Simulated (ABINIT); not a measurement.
# Which axis? Three views of BP

BP, hexagonal, space group P6₃mc (No. 186), a = 3.158 Å and c = 5.235 Å. Cell and atoms were relaxed with LDA in ABINIT.

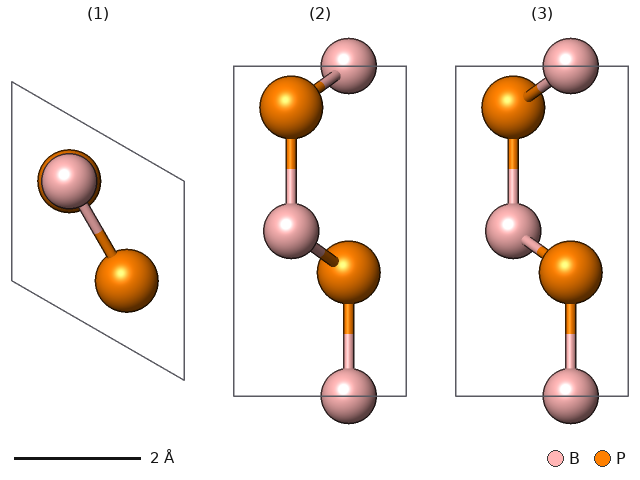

## Read from the plot

1. Which panel looks down c?

## Answers

1. Panel (1). Down c the outline of a hexagonal cell is a rhombus with angles of 60° and 120°, 3.16 Å on a side. The other two show rectangles of 2.73 by 5.23 Å, since a and b make an angle of 120° and so one of them is seen foreshortened.

Atoms that lie behind one another merge in such a view: the 5 balls drawn show at 5 places down a, 5 places down b and 2 places down c.

BP normally takes another structure (F4̄3m).

Run time: 49 s on 4 MPI ranks of Arm Neoverse V1, shared host (ABINIT, relax cell and atoms, LDA, BP, 4 atoms, k-mesh 6×6×4, cutoff 38 Ha).
